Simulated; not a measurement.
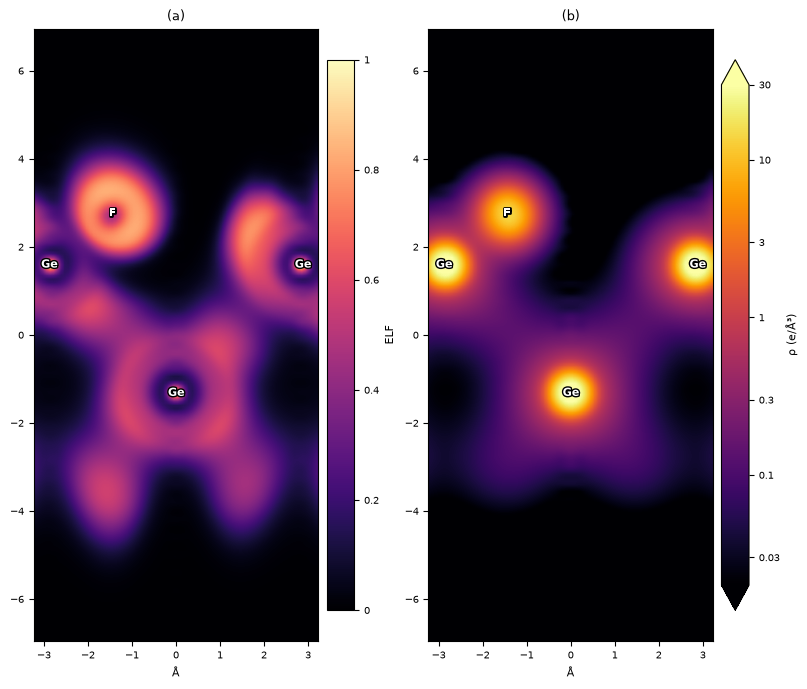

The picture shows: Ge₄F (slab). (a) electron localisation function; (b) valence charge density (pseudo) on the (11̄0) plane of the calculation cell, a cut from vacuum to vacuum.

Not relaxed (largest force 1.2 eV/Å); computed without spin polarisation; PAW files of the earlier set (soft_1).

Level of theory: DFT PBE, scalar-relativistic, plane waves, PAW.

Core electrons are frozen (PAW), and the valence fields are smoothed inside the atomic spheres.

Question: Read the bonding off the picture.

Answer: The plane passes through Ge and F nuclei.
Ge–F (1.85 Å): the density is about 0.78 e/Å³ at the midpoint; the ELF peaks at about 0.75 in the valence shell of F, 0.6 Å from its nucleus, and is about 0.35 at the midpoint.
The density dies away to nearly zero in the vacuum.
The ELF also peaks beside F, away from the bonds: lone-pair regions.
The features right at Ge lie inside the PAW spheres, where the map follows smoothed inner orbitals and isn't to be read closely.

Question: Does the calculation give a band gap?

Answer: It is metallic or semimetallic at this level of theory: no gap opens.

Cost: the PBE relaxation behind this (5 atoms in its input) took 45 s (wall time) on 2 threads of Intel Xeon Platinum 8488C (Sapphire Rapids), with a peak memory of 0.7 GiB. The command was `dft run input.yaml --threads 2 --pin off --max-ram 6144MiB --backend cpu --events-out ev --progress --plain --runs-dir out`. The host was shared with other jobs. The program was a development build.
